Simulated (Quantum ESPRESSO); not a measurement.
**I: relaxation of cell and atoms (part 1 of 2)**

- system: I (1 atom in the cell)
- method: Kohn-Sham DFT of a periodic cell, PBEsol with D3, PseudoDojo 0.4.1 SR PBE standard, no spin polarisation (Quantum ESPRESSO 7.5)

The structure derives from a Materials Project entry.

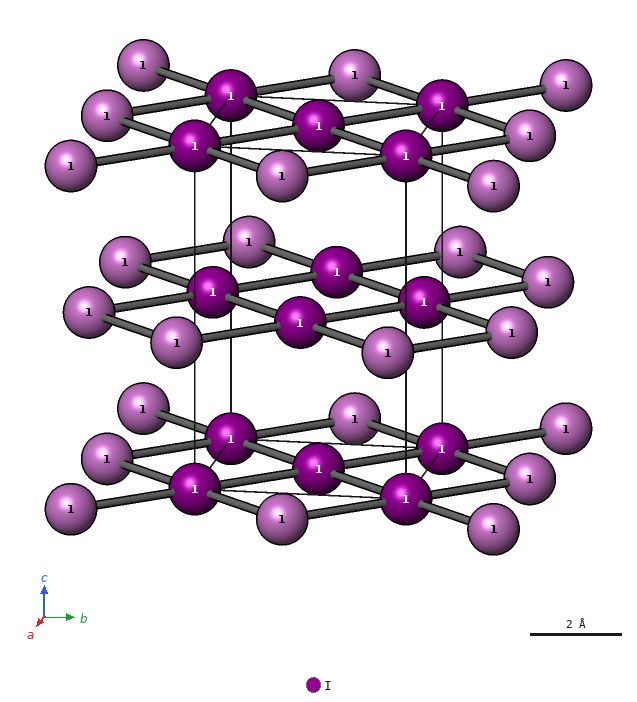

Fig. 1: The structure (ball-and-stick view of the cell 4 times as large as that of the calculation, set on its symmetry axes, seen slightly off an axis; neighbours outside the cell are drawn fainter; atoms are numbered from 1 in the order of the input). An atom can appear more than once, as a periodic image. Near neighbours in the periodic cell (some may lie outside the picture): I has 4 I at 3.23 Å.

Input file
```
&CONTROL
  calculation = 'vc-relax'
  prefix = 'pwscf'
  outdir = './tmp'
  pseudo_dir = './pseudo'
  tprnfor = .true.
  tstress = .true.
  disk_io = 'low'
  nstep = 40
  forc_conv_thr = 0.0004
  etot_conv_thr = 1d-05
/
&SYSTEM
  ibrav = 0
  nat = 1
  ntyp = 1
  ecutwfc = 70
  nbnd = 9
  input_dft = 'pbesol'
  occupations = 'smearing'
  smearing = 'fd'
  degauss = 0.00367493
  vdw_corr = 'grimme-d3'
  dftd3_version = 3
/
&ELECTRONS
  conv_thr = 2d-10
  electron_maxstep = 120
  mixing_beta = 0.5
/
&IONS
  ion_dynamics = 'bfgs'
/
&CELL
  cell_dynamics = 'bfgs'
  press = 0
  press_conv_thr = 0.3
/
ATOMIC_SPECIES
I    126.9045 I.upf
CELL_PARAMETERS angstrom
   0.0000000000    2.3656004428    3.9098401324
   2.1922454667    0.0000000000    3.9098401324
   2.1922454667    2.3656004428    0.0000000000
ATOMIC_POSITIONS crystal
I      0.0000000000    0.0000000000    0.0000000000
K_POINTS automatic
9 9 9 0 0 0
```

Run on 1 thread of Arm Neoverse V2, 24 GiB of memory available, shared host.

Run as:
```bash
OMP_NUM_THREADS=1 pw.x -in pw.in > pw.out
```

The program's output
```
This program is part of the open-source Quantum ESPRESSO suite
     for quantum simulation of materials; please cite
         "P. Giannozzi et al., J. Phys.:Condens. Matter 21 395502 (2009);
         "P. Giannozzi et al., J. Phys.:Condens. Matter 29 465901 (2017);
         "P. Giannozzi et al., J. Chem. Phys. 152 154105 (2020);
          URL
     in publications or presentations arising from this work. More details at

     IMPORTANT: XC functional enforced from input :
     Exchange-correlation= PBESOL
                           (   1   4  10   8   0   0   0)
     Any further DFT definition will be discarded
     Please, verify this is what you really want

     Message from routine setup:
     using ibrav=0 with symmetry is DISCOURAGED, use correct ibrav instead

     G-vector sticks info
     --------------------
     sticks:   dense  smooth     PW     G-vecs:    dense   smooth      PW
     Sum        1085    1085    323                21627    21627    3545

     Using Slab Decomposition

     bravais-lattice index     =            0
     lattice parameter (alat)  =       8.6356  a.u.
     unit-cell volume          =     273.6631 (a.u.)^3
     number of atoms/cell      =            1
     number of atomic types    =            1
     number of electrons       =         7.00
     number of Kohn-Sham states=            9
     kinetic-energy cutoff     =      70.0000  Ry
     charge density cutoff     =     280.0000  Ry
     scf convergence threshold =      2.0E-10
     mixing beta               =       0.5000
     number of iterations used =            8  plain     mixing
     energy convergence thresh.=      1.0E-05
     force convergence thresh. =      4.0E-04
     press convergence thresh. =      3.0E-01
     Exchange-correlation= PBESOL
                           (   1   4  10   8   0   0   0)
     nstep                     =           40

     celldm(1)=   8.635638  celldm(2)=   0.000000  celldm(3)=   0.000000
     celldm(4)=   0.000000  celldm(5)=   0.000000  celldm(6)=   0.000000

     crystal axes: (cart. coord. in units of alat)
               a(1) = (   0.000000   0.517661   0.855586 )
               a(2) = (   0.479726   0.000000   0.855586 )
               a(3) = (   0.479726   0.517661   0.000000 )

     reciprocal axes: (cart. coord. in units 2 pi/alat)
               b(1) = ( -1.042261  0.965882  0.584395 )
               b(2) = (  1.042261 -0.965882  0.584395 )
               b(3) = (  1.042261  0.965882 -0.584395 )

     PseudoPot. # 1 for I  read from file:
     I.upf
     Pseudo is Norm-conserving + core correction, Zval =  7.0
     Generated using ONCVPSP code by D. R. Hamann
     Using radial grid of 1196 points,  6 beta functions with:
                l(1) =   0
                l(2) =   0
                l(3) =   1
                l(4) =   1
                l(5) =   2
                l(6) =   2

     atomic species   valence    mass     pseudopotential
     I                 7.00   126.90450     I ( 1.00)

      8 Sym. Ops., with inversion, found

   Cartesian axes

     site n.     atom                  positions (alat units)
         1        I      tau(   1) = (   0.0000000   0.0000000   0.0000000  )

     --------------------------------------------
     DFT-D3 Dispersion Correction (3-body terms):
     --------------------------------------------
       Reference C6 values for interpolation:

         atom   Coordination number   C6
         I          0.000           703.93
         I          0.997           717.00

       Values used:

         atom   Coordination number  R0_AB[au]  C6      C8
         I          3.611            3.532    717.00  65856.01

         Molecular C6 ( Ry / a.u.^6 ) =       717.00

     number of k points=   125  Fermi-Dirac smearing, width (Ry)=  0.0037

     Number of k-points >= 100: set verbosity='high' to print them.

     Dense  grid:    21627 G-vectors     FFT dimensions: (  45,  45,  36)

     Initial potential from superposition of free atoms

     starting charge       6.9999, renormalised to       7.0000
     Starting wfcs are    4 randomized atomic wfcs +    5 random wfcs

     Self-consistent Calculation

     iteration #  1     ecut=    70.00 Ry     beta= 0.50
     Davidson diagonalization with overlap
     ethr =  1.00E-02,  avg # of iterations =  7.0

     Threshold (ethr) on eigenvalues was too large:
     Diagonalizing with lowered threshold

     Davidson diagonalization with overlap
     ethr =  1.05E-04,  avg # of iterations =  3.9

     total energy              =     -25.80951169 Ry
     estimated scf accuracy    <       0.00738658 Ry

     iteration #  2     ecut=    70.00 Ry     beta= 0.50
     Davidson diagonalization with overlap
     ethr =  1.06E-04,  avg # of iterations =  1.1

     total energy              =     -25.80966905 Ry
     estimated scf accuracy    <       0.00075837 Ry

     iteration #  3     ecut=    70.00 Ry     beta= 0.50
     Davidson diagonalization with overlap
     ethr =  1.08E-05,  avg # of iterations =  3.2

     total energy              =     -25.80978317 Ry
     estimated scf accuracy    <       0.00001404 Ry

     iteration #  4     ecut=    70.00 Ry     beta= 0.50
     Davidson diagonalization with overlap
     ethr =  2.01E-07,  avg # of iterations =  2.6

     total energy              =     -25.80978431 Ry
     estimated scf accuracy    <       0.00000109 Ry

     iteration #  5     ecut=    70.00 Ry     beta= 0.50
     Davidson diagonalization with overlap
     ethr =  1.56E-08,  avg # of iterations =  1.1

     total energy              =     -25.80978436 Ry
     estimated scf accuracy    <          8.0E-09 Ry

     iteration #  6     ecut=    70.00 Ry     beta= 0.50
     Davidson diagonalization with overlap
     ethr =  1.14E-10,  avg # of iterations =  2.3

     total energy              =     -25.80978437 Ry
     estimated scf accuracy    <          2.4E-10 Ry

     iteration #  7     ecut=    70.00 Ry     beta= 0.50
     Davidson diagonalization with overlap
     ethr =  3.44E-12,  avg # of iterations =  2.1

     End of self-consistent calculation

     Number of k-points >= 100: set verbosity='high' to print the bands.

     the Fermi energy is     3.8804 ev

!    total energy              =     -25.80978437 Ry
     estimated scf accuracy    <          1.8E-11 Ry
     smearing contrib. (-TS)   =      -0.00037292 Ry
     internal energy E=F+TS    =     -25.80941145 Ry

     The total energy is F=E-TS. E is the sum of the following terms:
     one-electron contribution =       0.90006109 Ry
     hartree contribution      =       2.31705372 Ry
     xc contribution           =      -7.81133484 Ry
     ewald contribution        =     -21.20306287 Ry
     DFT-D3 Dispersion         =      -0.01212855 Ry

     convergence has been achieved in   7 iterations

     Forces acting on atoms (cartesian axes, Ry/au):

     atom    1 type  1   force =     0.00000000    0.00000000    0.00000000

     Total force =     0.000000     Total SCF correction =     0.000000

     Computing stress (Cartesian axis) and pressure

          total   stress  (Ry/bohr**3)                   (kbar)     P=      -20.48
  -0.00014608  -0.00000000  -0.00000000          -21.49       -0.00       -0.00
  -0.00000000  -0.00016993   0.00000000           -0.00      -25.00        0.00
   0.00000000  -0.00000000  -0.00010163            0.00       -0.00      -14.95

     BFGS Geometry Optimization
     Energy error            =      4.2E-04 Ry
     Gradient error          =      0.0E+00 Ry/Bohr
     Cell gradient error     =      2.5E+01 kbar

     number of scf cycles    =   1
     number of bfgs steps    =   0

     enthalpy           new  =     -25.8097843651 Ry

     new trust radius        =       0.0140558292 bohr
     new conv_thr            =       0.0000000002 Ry

     new unit-cell volume =    270.81546 a.u.^3 (    40.13071 Ang^3 )
     density =      5.25109 g/cm^3

CELL_PARAMETERS (angstrom)
   0.000000000   2.355550588   3.899906058
   2.184239596   0.000000000   3.899906058
   2.184239596   2.355550588   0.000000000

ATOMIC_POSITIONS (crystal)
I                0.0000000000        0.0000000000        0.0000000000

     NEW-OLD atomic charge density approx. for the potential
     New effective cutoffs (rho, wfc):  282.26   70.59

     Self-consistent Calculation

     iteration #  1     ecut=    70.00 Ry     beta= 0.50
     Davidson diagonalization with overlap
     ethr =  1.00E-06,  avg # of iterations =  3.2

     Threshold (ethr) on eigenvalues was too large:
     Diagonalizing with lowered threshold

     Davidson diagonalization with overlap
     ethr =  2.02E-08,  avg # of iterations =  1.8

     total energy              =     -25.81016641 Ry
     estimated scf accuracy    <       0.00000135 Ry

     iteration #  2     ecut=    70.00 Ry     beta= 0.50
     Davidson diagonalization with overlap
     ethr =  1.93E-08,  avg # of iterations =  1.0

     total energy              =     -25.81016647 Ry
     estimated scf accuracy    <       0.00000013 Ry

     iteration #  3     ecut=    70.00 Ry     beta= 0.50
     Davidson diagonalization with overlap
     ethr =  1.81E-09,  avg # of iterations =  2.0

     total energy              =     -25.81016649 Ry
     estimated scf accuracy    <          4.3E-09 Ry

[... 100 further cycles ...]
     iteration #  5     ecut=    70.00 Ry     beta= 0.50
     Davidson diagonalization with overlap
     ethr =  1.35E-12,  avg # of iterations =  2.0

     total energy              =     -25.81209074 Ry
     estimated scf accuracy    <          2.6E-12 Ry

     iteration #  6     ecut=    70.00 Ry     beta= 0.50
     Davidson diagonalization with overlap
     ethr =  1.00E-13,  avg # of iterations =  2.0

     End of self-consistent calculation

     Number of k-points >= 100: set verbosity='high' to print the bands.

     the Fermi energy is     5.2792 ev

!    total energy              =     -25.81209074 Ry
     estimated scf accuracy    <          6.6E-14 Ry
     smearing contrib. (-TS)   =      -0.00039628 Ry
     internal energy E=F+TS    =     -25.81169445 Ry

     The total energy is F=E-TS. E is the sum of the following terms:
     one-electron contribution =       2.53871675 Ry
     hartree contribution      =       1.82091867 Ry
     xc contribution           =      -7.84400169 Ry
     ewald contribution        =     -22.31329006 Ry
     DFT-D3 Dispersion         =      -0.01403813 Ry

     convergence has been achieved in   6 iterations

     Forces acting on atoms (cartesian axes, Ry/au):

     atom    1 type  1   force =     0.00000000    0.00000000    0.00000000

     Total force =     0.000000     Total SCF correction =     0.000000

     Computing stress (Cartesian axis) and pressure
```
